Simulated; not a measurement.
Single-point calculation of FeB2

System: FeB2 (P6/mmm, 3 atoms in the cell).
Method: DFT r2SCAN, scalar-relativistic, plane waves, PAW, spin-polarised.

The structure derives from an entry of the Crystallography Open Database. It belongs to a series of runs on one base structure; here: the same crystal in its conventional cell. Figures and captions count atoms from 1; the log counts them from 0 in places.

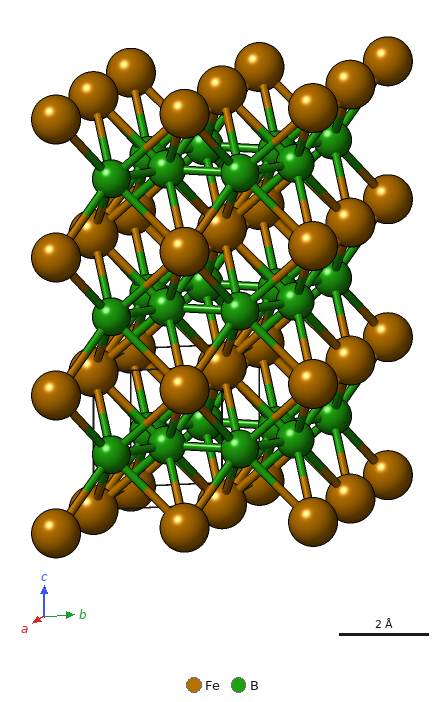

Figure 1. The input geometry (ball-and-stick view of the cell of the calculation, repeated 2 × 2 × 3, seen slightly off an axis). An atom can appear more than once, as a periodic image.

**Input**
```yaml
crystal:
  lattice:
    - [2.9802952307, 0.0, 0.0]
    - [-1.4901476153, 2.5810113805, 0.0]
    - [0.0, 0.0, 3.1648593026]
  atoms:
    - { symbol: Fe, position: [0.0, 0.0, 0.0], spin: 3.34 }
    - { symbol: B, position: [0.3333333333, 0.6666666667, 0.5] }
    - { symbol: B, position: [0.6666666667, 0.3333333333, 0.5] }
basis:
  ecutwfc: 500
kpoints:
  mp_grid: { grid: [24, 24, 16] }
hamiltonian:
  xc: r2scan
scf:
  occupations: { method: gaussian, width: 0.1 }
output:
  forces: true
  stress: true
  eigenvalues: true
  populations: true
magnetization:
  spin_polarized: true
```

Machine: 1 thread of Arm Neoverse V2, 24 GiB of memory available, shared host.

Run as:
```bash
dft run input.yaml --threads 1 --pin off --max-ram 2560MiB --backend cpu --events-out ev --progress --plain --runs-dir out
```

**The program's output**
```
Engine: dft, aarch64-unknown-linux-gnu
Pseudopotentials: kind: paw
Pseudopotential: Fe, paw, valence charge 16, recommended cutoff 500 eV (meta_gga), Fe.paw
Pseudopotential: B, paw, valence charge 3, recommended cutoff 500 eV (meta_gga), B.paw
Functional definition: r2SCAN
  parameter k0 = 0.174
  parameter k1 = 0.065
  parameter a1 = 4.9479
  exchange = r2scan_x(k0 = k0, k1 = k1, a1 = a1)
  correlation = r2scan_c
Crystal: 3 atoms, lattice volume = 24.345 Å³
Basis set: ecut = 500 eV, 635 PW (Γ), exchange–correlation on 96×96×96 points (64 copies of the dense FFT grid, shifted against one another)
Bands: 17, of which v1, the nominal top of the filled ones, is band 11 counted from 1 (10 counted from 0)
Symmetry: 24 space group operations
Space group: P6/mmm (ITA 191), of the structure as read, at distance tolerance 2.9e-5 Å
Magnetic group: BNS 191.233 (UNI 1463), of the structure as read, at distance tolerance 2.9e-5 Å
k-points: 549 of 9216
Non-local potential: Fe, projectors of the file, l = 0: 3, l = 1: 2, l = 2: 3, l = 3: 1
Non-local potential: B, projectors of the file, l = 0: 2, l = 1: 2, l = 2: 1
PAW form: soft (Blöchl's): semilocal exchange-correlation on the pseudo side does not see the compensation charge
PAW frozen core: Fe, regenerated for the run's functional (the file was generated under x = pbe(κ = 0.804, μ = 0.2195149727645171), c = pbe(β = 0.06672455060314922))
PAW frozen core: B, regenerated for the run's functional (the file was generated under x = pbe(κ = 0.804, μ = 0.2195149727645171), c = pbe(β = 0.06672455060314922))
PAW one-centre angular grid: Fe, 590 points (default); XC on 160 Gauss nodes
PAW one-centre angular grid: B, 302 points (default); XC on 160 Gauss nodes
Initial density: superposition of atomic densities (chi_scale 0.1, normalization cell)
Starting moments: Σ|m| = 3.34 μB on 1 of 3 sites
Initial wavefunctions: pseudopotential atomic-orbital guess
Functional: x = r2scan, c = r2scan; τ floored in thin density (d = 2e-4 eV/Å³)
SCF iter   1: F=—  HF=-4800.321523 eV  |F-HF|=—  |Δ(HF+E_count)|=         —  Δρ=9.88e-2 (↑5.45e-2 ↓9.88e-2)  dr2=6.53e0  dr2_τ=1.30e-1  dr2_m=2.84e-1  M=3.490 μB ∫|m|=3.606 μB  β_m=1.00  ethr=3.10e-3  ⟨swp⟩=4.6  Hψ=79879  notcnv=0
Mixer restart at iter 1: flushing history
preconditioner: auto → none  [metal: Δε(μ)=0.002 eV  Ē_g=11.339 eV  σ=0.100 eV  W_gap=0.01  n_scr=8 (ndim 8)  ℏωp=28.2 eV  f_vac=0.000  D(μ)=0.81/eV (n_scr^D=8)  sad-step TF]
SCF iter   2: F=—  HF=-4799.163369 eV  |F-HF|=—  |Δ(HF+E_count)|=    1.16e0  Δρ=3.89e-2 (↑3.81e-2 ↓3.89e-2)  dr2=2.16e0  dr2_τ=4.75e-3  dr2_m=2.90e-2  M=3.490 μB ∫|m|=3.709 μB  β_m=1.00  ethr=3.10e-3  ⟨swp⟩=3.1  Hψ=45501  notcnv=0  defer=1240  κ⁻¹=1.0e0(r=1)
SCF iter   3: F=—  HF=-4798.567120 eV  |F-HF|=—  |Δ(HF+E_count)|=   5.96e-1  Δρ=2.38e-2 (↑1.49e-2 ↓2.38e-2)  dr2=2.03e-1  dr2_τ=5.64e-3  dr2_m=1.78e-2  M=3.456 μB ∫|m|=3.739 μB  β_m=1.00  ethr=3.10e-3  ⟨swp⟩=2.2  Hψ=34485  notcnv=0  defer=1199  κ⁻¹=5.1e-2(r=2)
SCF iter   4: F=—  HF=-4798.822996 eV  |F-HF|=—  |Δ(HF+E_count)|=         —  Δρ=1.11e-2 (↑5.16e-3 ↓1.11e-2)  dr2=2.99e-2  dr2_τ=7.70e-4  dr2_m=4.10e-3  M=3.389 μB ∫|m|=3.651 μB  β_m=1.00  ethr=9.21e-4  ⟨swp⟩=2.8  Hψ=45673  notcnv=0  defer=1191
Mixer restart at iter 4: flushing history
SCF iter   5: F=—  HF=-4798.845370 eV  |F-HF|=—  |Δ(HF+E_count)|=         —  Δρ=1.24e-2 (↑3.33e-3 ↓1.24e-2)  dr2=4.17e-2  dr2_τ=6.43e-4  dr2_m=7.31e-3  M=3.342 μB ∫|m|=3.602 μB  β_m=1.00  ethr=1.36e-4  ⟨swp⟩=2.6  Hψ=33908  notcnv=0  defer=1191
Mixer restart at iter 5: flushing history
SCF iter   6: F=—  HF=-4798.941308 eV  |F-HF|=—  |Δ(HF+E_count)|=   9.59e-2  Δρ=3.74e-3 (↑2.67e-3 ↓3.74e-3)  dr2=4.93e-3  dr2_τ=1.66e-4  dr2_m=4.55e-4  M=3.337 μB ∫|m|=3.597 μB  β_m=1.00  ethr=1.36e-4  ⟨swp⟩=2.5  Hψ=34149  notcnv=0  defer=1191  κ⁻¹=1.0e0(r=1)
SCF iter   7: F=—  HF=-4799.004656 eV  |F-HF|=—  |Δ(HF+E_count)|=   6.33e-2  Δρ=3.13e-3 (↑1.92e-3 ↓3.13e-3)  dr2=4.04e-3  dr2_τ=2.18e-5  dr2_m=1.86e-4  M=3.323 μB ∫|m|=3.585 μB  β_m=1.00  ethr=2.24e-5  ⟨swp⟩=2.7  Hψ=36859  notcnv=0  defer=1145  κ⁻¹=2.0e-2(r=2)
SCF iter   8: F=—  HF=-4799.042421 eV  |F-HF|=—  |Δ(HF+E_count)|=   3.78e-2  Δρ=1.74e-3 (↑1.09e-3 ↓1.74e-3)  dr2=1.30e-3  dr2_τ=7.42e-6  dr2_m=4.54e-5  M=3.309 μB ∫|m|=3.571 μB  β_m=1.00  ethr=1.84e-5  ⟨swp⟩=2.2  Hψ=29471  notcnv=0  defer=1158  κ⁻¹=4.5e-3(r=3)
SCF iter   9: F=—  HF=-4799.051791 eV  |F-HF|=—  |Δ(HF+E_count)|=   9.37e-3  Δρ=4.96e-4 (↑3.67e-4 ↓4.96e-4)  dr2=1.06e-4  dr2_τ=7.18e-7  dr2_m=4.69e-6  M=3.296 μB ∫|m|=3.556 μB  β_m=1.00  ethr=5.91e-6  ⟨swp⟩=2.0  Hψ=32868  notcnv=0  defer=1153  κ⁻¹=8.5e-4(r=4)
SCF iter  10: F=—  HF=-4799.052089 eV  |F-HF|=—  |Δ(HF+E_count)|=   2.99e-4  Δρ=2.17e-4 (↑2.17e-4 ↓1.75e-4)  dr2=9.18e-6  dr2_τ=2.44e-7  dr2_m=1.23e-6  M=3.294 μB ∫|m|=3.553 μB  β_m=1.00  ethr=4.84e-7  ⟨swp⟩=2.0  Hψ=31167  notcnv=0  defer=1152  κ⁻¹=1.2e-4(r=5)
SCF iter  11: F=—  HF=-4799.052251 eV  |F-HF|=—  |Δ(HF+E_count)|=   1.62e-4  Δρ=1.20e-4 (↑9.02e-5 ↓1.20e-4)  dr2=3.01e-6  dr2_τ=6.87e-8  dr2_m=1.52e-7  M=3.294 μB ∫|m|=3.553 μB  β_m=1.00  ethr=4.17e-8  ⟨swp⟩=2.0  Hψ=30256  notcnv=0  defer=1152  κ⁻¹=4.2e-5(r=6)
SCF iter  12: F=—  HF=-4799.052294 eV  |F-HF|=—  |Δ(HF+E_count)|=   4.26e-5  Δρ=6.36e-5 (↑5.56e-5 ↓6.36e-5)  dr2=7.57e-7  dr2_τ=1.57e-8  dr2_m=1.03e-7  M=3.294 μB ∫|m|=3.553 μB  β_m=1.00  ethr=1.37e-8  ⟨swp⟩=2.0  Hψ=30803  notcnv=0  defer=1152  κ⁻¹=1.5e-5(r=7)
SCF iter  13: F=—  HF=-4799.052303 eV  |F-HF|=—  |Δ(HF+E_count)|=   9.12e-6  Δρ=2.87e-5 (↑2.21e-5 ↓2.87e-5)  dr2=1.56e-7  dr2_τ=1.87e-9  dr2_m=2.93e-8  M=3.293 μB ∫|m|=3.552 μB  β_m=1.00  ethr=3.44e-9  ⟨swp⟩=2.0  Hψ=30873  notcnv=0  defer=1152  κ⁻¹=1.0e-6(r=8)
SCF iter  14: F=—  HF=-4799.052304 eV  |F-HF|=—  |Δ(HF+E_count)|=   1.50e-6  Δρ=7.49e-6 (↑7.23e-6 ↓7.49e-6)  dr2=1.02e-8  dr2_τ=1.79e-10  dr2_m=4.43e-9  M=3.293 μB ∫|m|=3.552 μB  β_m=1.00  ethr=7.09e-10  ⟨swp⟩=2.0  Hψ=30414  notcnv=0  defer=1152  κ⁻¹=3.1e-6(r=8)
SCF iter  15: F=-4799.052304 eV  HF=-4799.052304 eV  |F-HF|=4.88e-9  |Δ(HF+E_count)|=   7.79e-8  Δρ=7.24e-6 (↑2.69e-6 ↓7.24e-6)  dr2=1.63e-8  dr2_τ=1.51e-10  dr2_m=1.81e-9  M=3.293 μB ∫|m|=3.552 μB  ethr=4.64e-11  ⟨swp⟩=5.3  Hψ=73886  notcnv=0
SCF 1 converged in 15 iterations: F = -4799.052304 eV  dr2 = 1.63e-8
  greatest PAW one-centre occupation: 1.006 electrons in one spin orbital (limit 2), on the Fe atom at site 0 (counted from 0), in its partial waves of l = 1
```

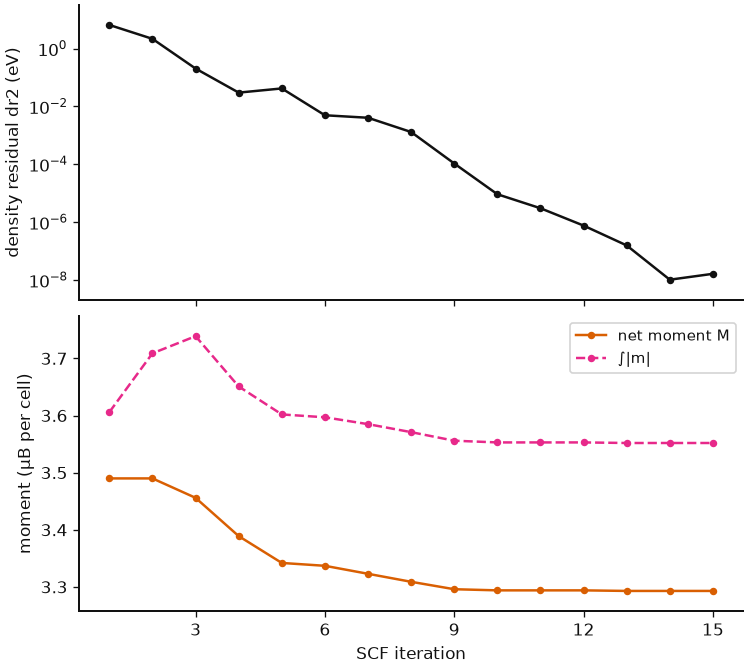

Figure 2. Convergence of the self-consistent field: density residual dr2 and magnetic moment against the SCF iteration. The residual falls almost steadily, with no more than small rises. The net moment goes from 3.5 to 3.3 μB per cell.

```
the search or the solves at the SCF's close seem to have found levels that the self-consistency loop had missed (the run counts 1). By its estimate they hold under 1e-12 electrons; where the run keeps them, the occupations were computed again with them
this state was not tested for a lower state beside it, because the mixer in use, unlike msr1, does not test its closes by its own steps (another_mixer; see scf.mixing.algorithm and scf.lower_state_search)
SCF converged after 15 iterations
Magnetization: 3.2931 μB (12.6466 up, 9.3534 down)
Absolute magnetization: 3.5549 μB (∫|ρ↑−ρ↓|, with the PAW one-centre terms)
Spin contamination: 0.1031 ħ² per cell (⟨S²⟩ above its minimum at these occupations)
Per-site moments (μB) at R_I (Å): [(3.042794179992463, 0.96429791486353), (0.09899863000740815, 0.7097781296462731), (0.09899863000740823, 0.7097781296462731)]
Free energy (F): -4799.052304 eV
Harris-Foulkes:  -4799.052304 eV  (|F-HF|=4.88e-9)
Internal energy: -4799.047217 eV  (E = F + TS)
E sigma→0 (E₀):  -4799.049761 eV
Entropy (-TS):   -0.005088 eV (-1.696 meV/atom)
Fermi energy:    15.281979 eV
--- Per-component energies (eV) ---
  E_band       = -256.678126
  E_kinetic    = 445.602297
  E_local      = -2565.210521  (includes V_loc(G=0)·N_el)
  E_nonlocal   = 249.081161
  E_hartree    = 1088.151233
  E_xc         = -175.799108
  E_vxc        = -249.895351  (∫ρ·V_xc dr)
  E_paw        = -1540.234759  (= ΣΔE_a)
  E_vpaw       = -328.249619  (= ΣTr[D̂ρ^β])
  E_aug_tail   = 0.000251  (compensation charges beyond the density's cutoff)
  E_vtau       = 15.699406  (kinetic-family band-sum trace: ∫τ·v_τ [+ j·A + Jᵃ·Aᵃ] dr)
  E_ewald      = -2300.311412
  E_core_change = -0.326359  (= ΣΔE_core)
  E_smearing   = -0.005088  (= −TS)
  E_closure    = -0.000000  (closes the sum)
  Σ components = -4799.052304   (vs F -4799.052304, Δ=0.00e0)
--- Forces (eV/Å), atoms counted from 1 ---
  atom   1  Fe    -0.00000000    -0.00000000     0.00000000
  atom   2  B      0.00000000     0.00000000     0.00000000
  atom   3  B     -0.00000000    -0.00000000     0.00000000
  max |Σ_I F_I| component: 1.85e-17 eV/Å
--- Stress (GPa, compression-positive) ---
        0.002955       0.000000       0.000000
       -0.000000       0.002955       0.000000
        0.000000       0.000000       0.172886
  P = ⅓ Tr σ = 0.0596 GPa (0.596 kbar)
--- Band table (eV; the first three rows and the last of 1098) ---
  k-point 0 ↑: bands = ["-78.2310", "-43.0276", "-42.8550", "-42.8550", "0.0749", "9.8807", "10.2362", "10.2362", "11.6705", "11.6705", "12.2933", "15.8163", "15.8163", "20.8686", "20.9228", "20.9228", "23.7110"]
  k-point 1 ↑: bands = ["-78.2309", "-43.0283", "-42.8549", "-42.8549", "0.1243", "9.7883", "10.2610", "10.2610", "11.6419", "11.6419", "12.1618", "15.7792", "15.7792", "21.0126", "21.0126", "21.1996", "23.7016"]
  k-point 2 ↑: bands = ["-78.2308", "-43.0303", "-42.8547", "-42.8547", "0.2707", "9.4788", "10.3332", "10.3332", "11.5621", "11.5621", "11.8855", "15.6719", "15.6719", "21.2720", "21.2720", "22.1036", "23.6751"]
  k-point 548 ↓: bands = ["-73.5788", "-38.3665", "-38.3665", "-38.3074", "6.6351", "6.6351", "8.6694", "11.0208", "11.0208", "16.5028", "17.5798", "17.5798", "17.6469", "17.6469", "19.8911", "28.5294", "28.5294"]
--- Löwdin populations: 3 sites ---
  site symbol       q [e]    m [muB]
     0     Fe     14.8983     3.0097
     1      B      3.5172     0.1504
     2      B      3.5172     0.1504
  spilling = 0.003057 (of n_electrons = 22.000000)
```

**File populations.tsv**
```
# site	symbol	l	j	q_up	q_dn
# orbitals = lowdin
# n_electrons = 22.000000
# spilling = 0.003057
0	Fe	0_3S	-	0.985849	0.986498
0	Fe	0_4S	-	0.152380	0.149550
0	Fe	1_3P	-	2.997350	2.996693
0	Fe	2_3D	-	4.818418	1.811535
1	B	0_2S	-	0.408954	0.372997
1	B	1_2P	-	1.424871	1.310413
2	B	0_2S	-	0.408954	0.372997
2	B	1_2P	-	1.424871	1.310413
```

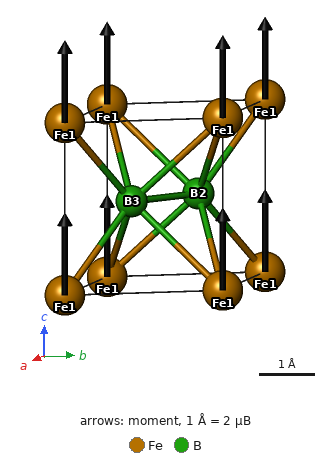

Figure 3. Magnetic moments of the sites as black arrows (ball-and-stick view of the cell of the calculation, seen slightly off an axis; atoms are numbered from 1 in the order of the input); small moments hardly show. The run is collinear, so the axis drawn is arbitrary. Site moments: Fe1 (3.04 μB); B2, B3 (0.10 μB). They are counted near the atoms and needn't add up to the moment of the cell.

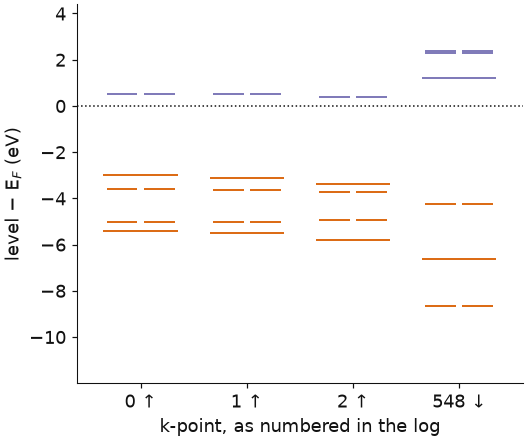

Figure 4. Kohn–Sham levels near the Fermi level (dotted) at the few k-points that the log prints; levels within 0.02 eV of each other stand side by side. The system is metallic on the full mesh.

**Key numbers**

| quantity | value |
| --- | --- |
| outcome | converged |
| space group (tolerance 0.01 Å) | P6/mmm (191) |
| electrons treated | 22 |
| free energy | −4799.0523 eV |
| Fermi energy | 15.282 eV |
| gap on the k-point mesh | none (metallic) |
| net moment of the cell | 3.29 μB |
| integrated absolute moment | 3.55 μB |
| pressure | 0.06 GPa |
| largest force (length of the vector) | under 0.001 eV/Å |
| wall time | 79 s |
| peak memory | 0.74 GiB |

The electronic state found may not be the lowest one. Warnings of the run: the state was not tested for a lower one.
